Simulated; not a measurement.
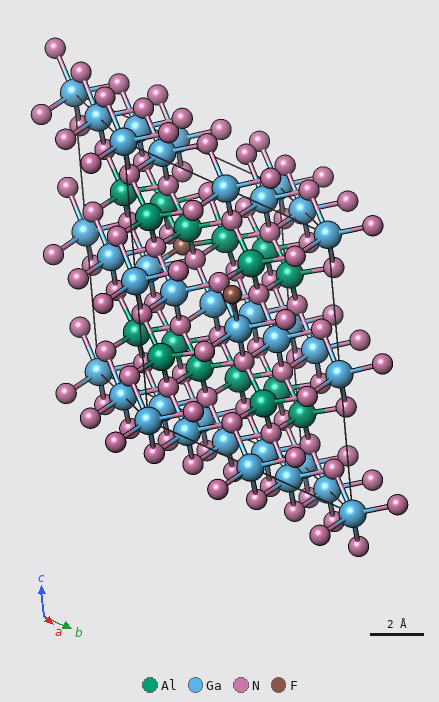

The input geometry (ball-and-stick view of the cell of the calculation, seen slightly off an axis; bonded neighbours outside the cell are drawn too). An atom can appear more than once, as a periodic image.

**Run report: Al16Ga16N32F, single-point calculation (part 1 of 2)**

- system: Al16Ga16N32F (defect cell, 65 atoms in the cell)
- method: DFT PBE, scalar-relativistic, plane waves, PAW, spin-polarised

The structure derives from a Materials Project entry.

Input file:
```yaml
crystal:
  lattice:
    - [-6.281754, -6.281754, 0.0]
    - [6.281754, -6.281754, 0.0]
    - [0.0, 6.281754, 8.847676]
  atoms:
    - { symbol: Al, position: [0.8736590902, 0.1232706556, 0.2474878768] }
    - { symbol: Al, position: [0.8752215814, 0.124812156, 0.7494694611] }
    - { symbol: Al, position: [0.8726065033, 0.6263421234, 0.7505863153] }
    - { symbol: Al, position: [0.3746268001, 0.1253521572, 0.2483329409] }
    - { symbol: Al, position: [0.6285834786, 0.3740344928, 0.7505886188] }
    - { symbol: Al, position: [0.8757464445, 0.6242240488, 0.2483313241] }
    - { symbol: Al, position: [0.376741037, 0.1222042032, 0.7505902791] }
    - { symbol: Al, position: [0.6242978299, 0.3727827488, 0.2483324057] }
    - { symbol: Al, position: [0.3706672031, 0.6202571753, 0.7473641699] }
    - { symbol: Al, position: [0.625244144, 0.8748464493, 0.2493950135] }
    - { symbol: Al, position: [0.1273032664, 0.3768953582, 0.7473661527] }
    - { symbol: Al, position: [0.3747474294, 0.6243587299, 0.2493979419] }
    - { symbol: Al, position: [0.6248487525, 0.8744472807, 0.7494650237] }
    - { symbol: Al, position: [0.1244236905, 0.3740306438, 0.2474923384] }
    - { symbol: Al, position: [0.1231711908, 0.8739035784, 0.2483326768] }
    - { symbol: Al, position: [0.1244385664, 0.8781761271, 0.7505877745] }
    - { symbol: Ga, position: [-0.0001279361, 1.76796e-05, -0.0003064655] }
    - { symbol: Ga, position: [-0.0012114345, -0.0037817557, 0.4985493703] }
    - { symbol: Ga, position: [-0.0051886216, 0.5016256514, 0.496238352] }
    - { symbol: Ga, position: [0.4993350406, -0.0021031652, -0.0011869832] }
    - { symbol: Ga, position: [0.7466158728, 0.248392349, 0.4985491924] }
    - { symbol: Ga, position: [0.0011140302, 0.4996771139, -0.0011864715] }
    - { symbol: Ga, position: [0.500212177, -0.0013975906, 0.498610074] }
    - { symbol: Ga, position: [0.7504141373, 0.2494671433, -0.0003162977] }
    - { symbol: Ga, position: [0.5025245599, 0.4999512501, 0.4985478985] }
    - { symbol: Ga, position: [0.7482994063, 0.7489328597, -0.0011849656] }
    - { symbol: Ga, position: [0.2520193596, 0.244400944, 0.496232817] }
    - { symbol: Ga, position: [0.5042707086, 0.5007716739, 0.0048472836] }
    - { symbol: Ga, position: [0.7489932679, 0.7498090693, 0.4986070306] }
    - { symbol: Ga, position: [0.250082947, 0.2507126439, -0.0011791067] }
    - { symbol: Ga, position: [0.2511727399, 0.7538760236, 0.0048493518] }
    - { symbol: Ga, position: [0.2503532734, 0.7521351362, 0.4985480972] }
    - { symbol: "N", position: [0.8096397487, 0.0592450884, 0.3687584313] }
    - { symbol: "N", position: [0.8098148262, 0.0594046453, 0.8690227391] }
    - { symbol: "N", position: [0.5584926899, 0.308097987, 0.3663970861] }
    - { symbol: "N", position: [0.8109301071, 0.5605217461, 0.8712476554] }
    - { symbol: "N", position: [0.3101010039, 0.0550782802, 0.3649823497] }
    - { symbol: "N", position: [0.560142769, 0.3097607873, 0.8697127107] }
    - { symbol: "N", position: [0.805481986, 0.5596941135, 0.3649850887] }
    - { symbol: "N", position: [0.3109207838, 0.0605129551, 0.8712510362] }
    - { symbol: "N", position: [0.5580160612, 0.8076132455, 0.8672969318] }
    - { symbol: "N", position: [0.0550783703, 0.3046914754, 0.3595736412] }
    - { symbol: "N", position: [0.3194351831, 0.5690291115, 0.8882535391] }
    - { symbol: "N", position: [0.559068986, 0.8086825244, 0.3675445723] }
    - { symbol: "N", position: [0.0598925915, 0.3094770195, 0.8673056811] }
    - { symbol: "N", position: [0.3097275497, 0.5593387658, 0.3687659819] }
    - { symbol: "N", position: [0.0601563319, 0.8097493439, 0.869715773] }
    - { symbol: "N", position: [0.0584813764, 0.8080911782, 0.3663977926] }
    - { symbol: "N", position: [0.9268290539, 0.4406401406, 0.6292330424] }
    - { symbol: "N", position: [0.6902226777, 0.1874112294, 0.6300966828] }
    - { symbol: "N", position: [0.9402122495, 0.4398823701, 0.1287287469] }
    - { symbol: "N", position: [0.6890351725, 0.1887230975, 0.1287281253] }
    - { symbol: "N", position: [0.9391100387, 0.9386580585, 0.1287433491] }
    - { symbol: "N", position: [0.4530002008, 0.4383619504, 0.6292237807] }
    - { symbol: "N", position: [0.6930805748, 0.6918265431, 0.1321646609] }
    - { symbol: "N", position: [0.9378172923, 0.9398019306, 0.6300849078] }
    - { symbol: "N", position: [0.1910328856, 0.1764271706, 0.6292329058] }
    - { symbol: "N", position: [0.4405278573, 0.4392913605, 0.1321700306] }
    - { symbol: "N", position: [0.6904669093, 0.6924652278, 0.630084793] }
    - { symbol: "N", position: [0.1902880552, 0.189830815, 0.1287523428] }
    - { symbol: "N", position: [0.4422376303, 0.9426863484, 0.1321627026] }
    - { symbol: "N", position: [0.1896656508, 0.6901377513, 0.132165906] }
    - { symbol: "N", position: [0.4428765873, 0.9400846359, 0.6300910243] }
    - { symbol: "N", position: [0.1887935365, 0.7025995387, 0.6292268473] }
    - { symbol: F, position: [0.1913288372, 0.4409361267, 0.6320609167] }
magnetization:
  spin_polarized: true
basis:
  ecutwfc: 420
  fft_grid_basis: typed
kpoints:
  mp_grid: { grid: [2, 2, 2] }
hamiltonian:
  xc: pbe
  pseudopotentials: { kind: paw }
scf:
  occupations: { method: gaussian, width: 0.05 }
  n_extra_bands: 23
output:
  forces: true
  stress: false
  eigenvalues: true
  bader: false
  write_density: false
  volumetric_format: npy
  populations: true
  band_densities:
    - { e_range: [-0.25, 0.25] }
    - { e_range: [-1.2, 0.0] }
    - { e_range: [0.0, 1.2] }
  dos:
    e_range: [-30, 8]
    de: 0.02
    method: { smearing: { sigma: 0.03, scheme: gaussian } }
    projected: { site_lists: { Al: [Al], F: [F], Ga: [Ga], "N": ["N"] } }
checkpoint:
  read: start.run
  write: ck
  compress: false
  write_wavefunctions: false
  write_every: 100000
```

Launch command:
```bash
dft run input.yaml --threads 8 --pin off --max-ram 16384MiB --backend cpu --events-out ev --progress --plain --runs-dir out
```

Output:
```
Warning: at least one further symmetry operation maps every atom of the structure, as the run holds it, onto an atom to within 3.28e-5 (fractional), and is not used: no operation is sought that the atoms, as the run holds them, miss by more than 2.00e-5, twice crystal.symmetry.tolerance (1.0e-5). The run uses 1 unitary operations. The run imposes no operation that its atoms and lattice do not hold. Figures that only the operations left out would make equal are not made equal, and some can differ by far more than the structure misses those operations by: interpolated phonon frequencies and what the tetrahedron methods give by atom among them (crystal.symmetry.tolerance lists what is known). If the more symmetric structure is meant (of a frozen-density pass: in the run whose state it reads), write the positions to more decimals or symmetrise them. If the atoms are displaced on purpose, the operation is rightly left out
Warning: checkpoint.read: spin seed differs: saved 95be470a2761…, current c398c5e45ed8…; the loaded state replaces the seed-built initial guess (but the starting_ns of a DFT+U solve that opens without the state's occupation matrices), so the run may converge into the producing seed's basin, or, where the symmetry group that follows from this deck's starting moments and starting_ns does not hold the saved magnetisation, lose that magnetisation at its first build. Where atoms have moved since the state was saved, this difference can also decide whether moments are moved with them. A self-consistent run of this deck without the state starts from its starting moments and, under a DFT+U term, its starting_ns
scf.n_extra_bands = 23 over 212 filled bands (N_el = 423.0): the run solves 235 bands
Engine: dft, aarch64-unknown-linux-gnu
Pseudopotentials: kind: paw
Pseudopotential: Al, paw, valence charge 3, recommended cutoff 420 eV (normal), Al.paw
Pseudopotential: Ga, paw, valence charge 13, recommended cutoff 420 eV (normal), Ga.paw
Pseudopotential: N, paw, valence charge 5, recommended cutoff 420 eV (normal), N.paw
Pseudopotential: F, paw, valence charge 7, recommended cutoff 420 eV (normal), F.paw
Functional definition: PBE
  parameter kappa = 0.804
  parameter beta = 0.06672455060314922
  exchange = pbe_x(kappa = kappa, mu = beta*pi^2/3)
  correlation = pbe_c(beta = beta)
Crystal: 65 atoms, lattice volume = 698.266 Å³
Basis set: ecut = 420 eV, 13609 PW (Γ), exchange–correlation on 120×120×150 points (8 copies of the dense FFT grid, shifted against one another)
Bands: 235, of which v1, the nominal top of the filled ones, is band 212 counted from 1 (211 counted from 0)
Symmetry: 1 space group operations
Space group: P1 (ITA 1), of the structure as read, at distance tolerance 8.9e-5 Å
k-points: 8
Non-local potential: Al, projectors of the file, l = 0: 2, l = 1: 2, l = 2: 1
Non-local potential: Ga, projectors of the file, l = 0: 2, l = 1: 2, l = 2: 3, l = 3: 1
Non-local potential: N, projectors of the file, l = 0: 2, l = 1: 2, l = 2: 1
Non-local potential: F, projectors of the file, l = 0: 2, l = 1: 2, l = 2: 1
PAW form: soft (Blöchl's): semilocal exchange-correlation on the pseudo side does not see the compensation charge
PAW one-centre angular grid: Al, 110 points (default); XC on 64 Gauss nodes
PAW one-centre angular grid: Ga, 590 points (default); XC on 64 Gauss nodes
PAW one-centre angular grid: N, 110 points (default); XC on 64 Gauss nodes
PAW one-centre angular grid: F, 110 points (default); XC on 64 Gauss nodes
Initial density: read from a saved state, or passed on in memory by an earlier SCF of this step, an earlier step, the calling program or the single point that the run made first
Stability of the state it starts from, as read at its close in the collinear treatment: not read negative (Ritz values of 1 − χ₀K, real part plus size of imaginary part, from 0.29 to 0.34, by its mixing steps under no symmetry); its run was given moments
Initial wavefunctions: pseudopotential atomic-orbital guess
Functional: x = pbe(κ = 0.804, μ = 0.2195149727645171), c = pbe(β = 0.06672455060314922)
iter 1 solved again at ethr=5.08e-8 eV; its pass at ethr=3.10e-3 eV (dr2=2.15e-4 eV) is discarded
SCF iter   1: F=—  HF=-82277.488826 eV  |F-HF|=—  |Δ(HF+E_count)|=         —  Δρ=6.29e-7 (↑6.29e-7 ↓5.72e-7)  dr2=6.82e-9  dr2_m=3.70e-10  M=0.000 μB ∫|m|=0.000 μB  β_m=0.30  ethr=5.08e-8  ⟨swp⟩=3.4  Hψ=26398  notcnv=0
eigensolver tolerance schedule: the retry pair's looser diagonalisation over-reported the residual by 31484.49 of it (diagonalisation noise at 1.06 of the residual, at the tolerance the schedule requests for it); recorded, not acted on — ethr = c·dr2/N_el stays at c = 1.0e-1
preconditioner: auto → Resta (q_TF=auto, 2.510 Å⁻¹)  ε∞=5.4  [insulator: Δε(μ)=0.089 eV  Ē_g=13.789 eV  σ=0.050 eV  W_gap=0.76  n_scr=186 (ndim 8)  ℏωp=28.9 eV  f_vac=0.000  D(μ)=12.70/eV (n_scr^D=68)  ε∞_Penn≈5.4]
spin=Collinear: Resta preconditioning applied to the charge; magnetization (m = ρ↑ − ρ↓) channel mixes plain (no charge-response kernel on spin).
SCF iter   2: F=—  HF=-82277.489026 eV  |F-HF|=—  |Δ(HF+E_count)|=   2.00e-4  Δρ=3.69e-7 (↑3.69e-7 ↓3.27e-7)  dr2=2.10e-9  dr2_m=2.48e-10  M=0.000 μB ∫|m|=0.000 μB  β_m=0.44  ethr=1.61e-12  ⟨swp⟩=7.5  Hψ=14040  notcnv=0
SCF iter   3: F=-82277.489026 eV  HF=-82277.489026 eV  |F-HF|=3.93e-10  |Δ(HF+E_count)|=  8.15e-10  Δρ=2.04e-7 (↑1.78e-7 ↓2.04e-7)  dr2=5.88e-10  dr2_m=1.02e-10  M=0.000 μB ∫|m|=0.000 μB  ethr=1.00e-12  ⟨swp⟩=1.0  Hψ=10927  notcnv=0
SCF 1 converged in 3 iterations: F = -82277.489026 eV  dr2 = 5.88e-10
  greatest PAW one-centre occupation: 0.997 electrons in one spin orbital (limit 2), on the Ga atom at site 18 (counted from 0), in its partial waves of l = 2
SCF converged after 3 iterations
Magnetization: 0.0001 μB (211.5000 up, 211.5000 down)
Absolute magnetization: 0.0001 μB (∫|ρ↑−ρ↓|, with the PAW one-centre terms)
Spin contamination: 0.0000 ħ² per cell (⟨S²⟩ above its minimum at these occupations)
Per-site moments (μB) at R_I (Å): [(1.0310822028737054e-8, 0.7678096325599334), (3.1350002665005044e-8, 0.7755628039166045), (5.023113029636863e-8, 0.7637777817198548), (1.685851177837646e-8, 0.7748234096965244), (5.0034936949448406e-8, 0.7637716325432385), (1.694255521174607e-8, 0.774798207656989), (5.0032604065119696e-8, 0.7638004966004127), (1.6823673281314753e-8, 0.7748117695184353), (2.955444743507841e-8, 0.7581109045641297), (2.0197293110128087e-9, 0.7781970734003606), (2.9539458637064347e-8, 0.7581481440428739), (2.0267408686174585e-9, 0.7781911231747661), (3.136771980383118e-8, 0.775582588405907), (1.0467203633549244e-8, 0.7678260786215061), (1.681681035746692e-8, 0.7747809176654926), (5.0228499409669075e-8, 0.7638099697360909), (2.1570479305113706e-8, 0.8032601045699261), (8.937026207567548e-8, 0.787992085885767), (8.057639505858884e-8, 0.8002701318982351), (4.013813430928912e-8, 0.7999278428088731), (8.946713874844369e-8, 0.7880079694808863), (4.0107625906079125e-8, 0.7999324144409289), (5.273700915487054e-8, 0.8006418772412477), (2.157135377512594e-8, 0.8032783842816716), (8.937067702090651e-8, 0.7880190670400219), (4.0084451406457195e-8, 0.7999637536974896), (8.023661080880928e-8, 0.8002774198560423), (1.6736280470924522e-7, 0.7817766664860558), (5.261705573074072e-8, 0.8006447621760654), (4.0091793625471835e-8, 0.799960056150255), (1.6723998162296848e-7, 0.7818164070848875), (8.950589974953206e-8, 0.7879893714249678), (7.929578589208997e-7, 0.779437671122352), (1.5220670188466782e-7, 0.7818380849743848), (1.2145415892527815e-6, 0.7748994844377425), (5.997728131853098e-7, 0.7794458686681779), (6.868722096734695e-7, 0.7784603633623732), (8.561450022297435e-7, 0.7841991012405664), (6.874990555146199e-7, 0.7784523232813708), (6.001075078165223e-7, 0.7794449006516001), (6.486055579444579e-7, 0.7807940423315074), (5.026127378801045e-6, 0.7678096325599334), (8.853420297377166e-6, 0.7817766664860558), (1.0613892158555089e-7, 0.7792519235113206), (6.492476224896362e-7, 0.7808049140800818), (7.915026977241075e-7, 0.7793978048507849), (8.538054636756642e-7, 0.7841950012772039), (1.21396550629848e-6, 0.7748785141849682), (4.339662915747672e-7, 0.7637777817198548), (-3.3525576329585644e-8, 0.7755628039166045), (8.986599822411781e-7, 0.7785881552320985), (9.002444646763408e-7, 0.778569153508568), (9.017715104841586e-7, 0.7785785529239703), (4.467966420025569e-7, 0.7637716325432385), (1.6617355001753332e-6, 0.774798207656989), (-2.444904179935561e-8, 0.7756040827667344), (4.469847137313878e-7, 0.7638004966004127), (1.6580876968507232e-6, 0.7748117695184353), (-2.528656781015033e-8, 0.775582588405907), (8.999358103369493e-7, 0.7785644845094044), (1.6581000432145205e-6, 0.7748234096965244), (1.6548077837435937e-6, 0.7747809176654926), (-3.391178718048696e-8, 0.7755903702228305), (4.317794591052278e-7, 0.7638099697360909), (2.2951174685877046e-6, 0.7581109045641297)]
Free energy (F): -82277.489026 eV
Harris-Foulkes:  -82277.489026 eV  (|F-HF|=3.93e-10)
Internal energy: -82277.473149 eV  (E = F + TS)
E sigma→0 (E₀):  -82277.481087 eV
Entropy (-TS):   -0.015877 eV (-0.244 meV/atom)
Fermi energy:    8.433205 eV
--- Per-component energies (eV) ---
  E_band       = 50.990737
  E_kinetic    = 6727.785280
  E_local      = -40026.462292  (includes V_loc(G=0)·N_el)
  E_nonlocal   = 8555.826976
  E_hartree    = 18106.435450
  E_xc         = -3773.536793
  E_vxc        = -3980.931234  (∫ρ·V_xc dr)
  E_paw        = -43650.750064  (= ΣΔE_a)
  E_vpaw       = -7438.104733  (= ΣTr[D̂ρ^β])
  E_aug_tail   = 0.004040  (compensation charges beyond the density's cutoff)
  E_ewald      = -28216.775745
  E_smearing   = -0.015877  (= −TS)
  E_closure    = -0.000000  (closes the sum)
  Σ components = -82277.489026   (vs F -82277.489026, Δ=0.00e0)
--- Forces (eV/Å), atoms counted from 1 ---
  atom   1  Al     0.00095934     0.01553280    -0.01462116
  atom   2  Al    -0.00077748     0.00420736     0.00437909
  atom   3  Al     0.00424671    -0.00298255     0.01116541
  atom   4  Al    -0.00797681    -0.00174722    -0.01068141
  atom   5  Al    -0.00363735     0.00295163     0.01175839
  atom   6  Al     0.00721566    -0.00117615    -0.01097295
  atom   7  Al    -0.00346091    -0.00306947     0.01121056
  atom   8  Al     0.00760356     0.00198374    -0.01064194
  atom   9  Al    -0.00007643     0.00162432    -0.00185177
  atom  10  Al    -0.00032958     0.00109483    -0.00671142
  atom  11  Al     0.00066763    -0.00247239    -0.00133031
  atom  12  Al     0.00056747    -0.00198967    -0.00701584
  atom  13  Al     0.00004597    -0.00439559     0.00428711
  atom  14  Al     0.00074840    -0.01581646    -0.01373636
  atom  15  Al    -0.00712561     0.00228759    -0.00991863
  atom  16  Al     0.00269644     0.00330282     0.01098660
  atom  17  Ga    -0.00092346    -0.00012399    -0.00200805
  atom  18  Ga     0.00087093     0.00180088    -0.00011965
  atom  19  Ga    -0.00505305     0.00002098     0.00813656
  atom  20  Ga     0.00268978     0.00147475    -0.00074057
  atom  21  Ga    -0.00063774     0.00137654     0.00041511
  atom  22  Ga     0.00258077    -0.00155624    -0.00069195
  atom  23  Ga    -0.01205164     0.00008034     0.00012526
  atom  24  Ga     0.00125902     0.00004284    -0.00260293
  atom  25  Ga     0.00083152    -0.00126135     0.00046610
  atom  26  Ga    -0.00309381     0.00168506    -0.00055584
  atom  27  Ga     0.00589448    -0.00001565     0.00841026
  atom  28  Ga    -0.00284919    -0.00000366     0.00131910
  atom  29  Ga     0.01194414     0.00031805    -0.00044210
  atom  30  Ga    -0.00309572    -0.00153674    -0.00017944
  atom  31  Ga     0.00203453     0.00017581     0.00085394
  atom  32  Ga    -0.00048140    -0.00184644     0.00064578
  atom  33  N     -0.00000797    -0.00311381     0.00281616
  atom  34  N      0.00052949     0.00000632    -0.00625891
  atom  35  N     -0.00051634    -0.00033392     0.00322180
  atom  36  N      0.00088280     0.00103211    -0.00524352
  atom  37  N      0.02156381     0.00059776     0.00482035
  atom  38  N     -0.00103363    -0.00026120    -0.02474773
  atom  39  N     -0.02032194    -0.00021305     0.00493836
  atom  40  N      0.00097927    -0.00096367    -0.00533742
  atom  41  N     -0.00031142     0.01516675    -0.01275093
  atom  42  N     -0.00073956    -0.00054319     0.01184538
  atom  43  N      0.00122311     0.00104138     0.00283788
  atom  44  N     -0.00103532     0.00032801     0.00509253
  atom  45  N      0.00085329    -0.01513052    -0.01325794
  atom  46  N     -0.00050084     0.00614702     0.00198579
  atom  47  N      0.00017431    -0.00071448    -0.02479152
  atom  48  N     -0.00042871    -0.00234198     0.00301475
  atom  49  N      0.00684224    -0.00157356    -0.00879080
  atom  50  N     -0.00639061    -0.00437555     0.00379200
  atom  51  N     -0.01438686    -0.00077222     0.01062014
  atom  52  N     -0.01563492     0.00083453     0.01056595
  atom  53  N      0.01336575     0.00064726     0.00894408
  atom  54  N     -0.00543973     0.00060689    -0.00855399
  atom  55  N     -0.00581486    -0.00290448     0.01200923
```

The run behind this (65 atoms in its input, 3 SCF iterations) took 51 s of wall time on 8 threads of Arm Neoverse V1, with a peak memory of 6.9 GiB. The host was shared with other jobs. The program was a development build.
